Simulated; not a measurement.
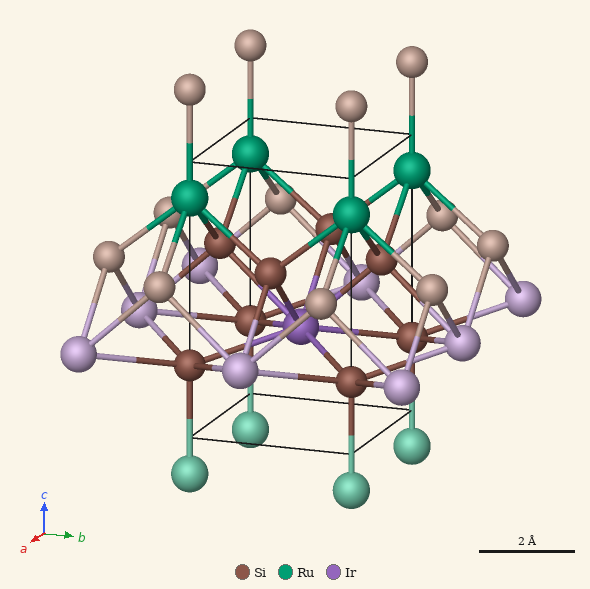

View slightly off an axis, drawn as a ball-and-stick model. Lines trace the edges of the conventional unit cell. Outside the box, the atoms bonded to those within are drawn, in fainter colours. Cell: a = 3.65 Å, b = 3.65 Å, c = 6.06 Å, α = 90.00°, β = 90.00°, γ = 90.00°.

Provenance: a structure type filled with these elements by a generator (whether the compound takes this form wasn't checked). Earlier steps of the study may have refined or changed the cell and positions. It went into a calculation with the program.

### Explain the picture.

The material is Si3IrRu. The symmetry is that of P4mm (No. 99), on a primitive tetragonal lattice. It has 5 atoms to the cell (3 Si, 1 Ir, 1 Ru). Each Ru is bonded to five Si at about 2.3 Å. The neighbours of Ir are eight Si at about 2.5 to 2.6 Å. Si takes two kinds of site: 2c with two Ru and two Ir in a distorted tetrahedral arrangement (about 2.3 Å to Ru, 2.5 Å to Ir); 1a with four Ir and one Ru (about 2.6 Å to Ir, 2.4 Å to Ru). The bonds build a three-dimensional framework.

The numbers come from an electronic-structure code, DFT PBE, scalar-relativistic, plane waves, PAW, using plane waves up to 420 eV, the zone sampled with 10×10×6 points, Gaussian smearing of 0.1 eV, no spin polarisation.

### What does the calculation say: metal or gapped?

A metal: bands cross the Fermi level.

### What are the atomic charges by Bader's partition?

Si +0.44 to +1.14 e; Ir -1.69 e; Ru -1.04 e.

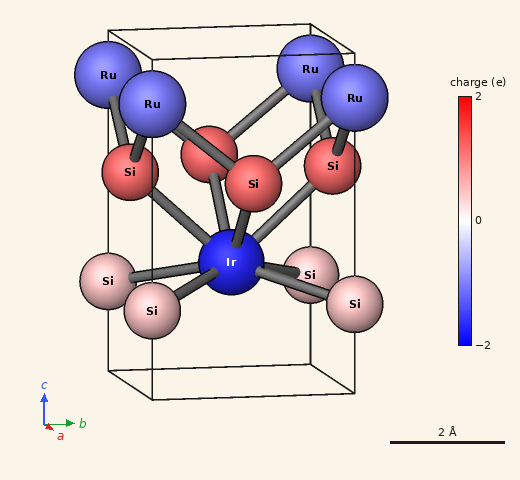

The atoms coloured by those charges. The run's cell of 5 atoms is drawn.

### Does this geometry sit at a stationary point of the energy?

Yes. All forces vanish to within 0.01 eV/Å. The pressure is 0.0 GPa, close to zero.

Time and hardware: the PBE single point behind this (5 atoms in its input) took 2.2 min of wall time on one thread of Arm Neoverse V1, with a peak memory of 0.52 GiB. Command: `dft run input.yaml --threads 1 --pin off --max-ram 2560MiB --backend cpu --events-out ev --progress --plain --runs-dir out`. The host was shared, so the time is rough. The program was a development build.
